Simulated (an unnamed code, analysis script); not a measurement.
# Does Ni₃Sn₂S₂ want to be a ferromagnet?

Ni₃Sn₂S₂, trigonal, space group R3̄m (No. 166), with a = 5.459 Å and c = 13.169 Å. The total spin moment was held at a series of values (the cell holds 7 atoms), computed with PBEsol in the unnamed code (a plane-wave cutoff of 420 eV and 9 × 9 × 9 k-points). The second plot shows the slope dE/dM, which is the magnetic field needed to hold each moment. Energies count from the state without a moment.

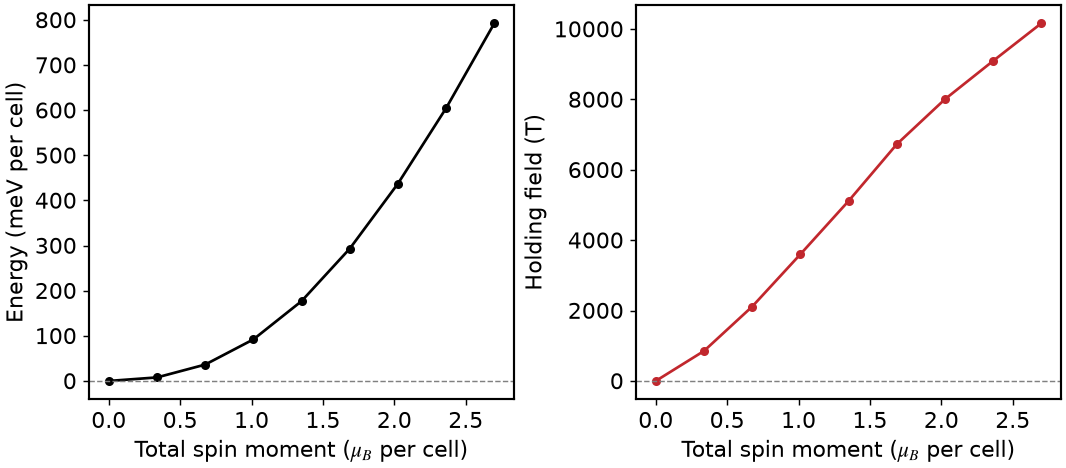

The energy is lowest without a moment, so the crystal doesn't turn ferromagnetic by itself at this level. A moment of 0.34 μB per cell costs 7.9 meV and takes a field of about 850 T to hold. Antiferromagnetic orders need runs of their own, so this doesn't tell whether one of them lies lower.

Measured cost of this study's runs, whether or not they are used above (unnamed code, SCF, Ni3Sn2S2, 7 atoms, k-mesh 9×9×9, cutoff 420 eV), on shared hosts:

| level | hardware | runs | wall time |
| --- | --- | --- | --- |
| PBEsol, spin-polarised | 4 threads of Arm Neoverse V1 | 1 | 28 s |
| PBEsol | 1 thread of Arm Neoverse V1 | 2 | 37 to 40 s each |
| PBEsol, spin-polarised | 1 thread of Arm Neoverse V1 | 12 | 77 s to 4.2 min each |
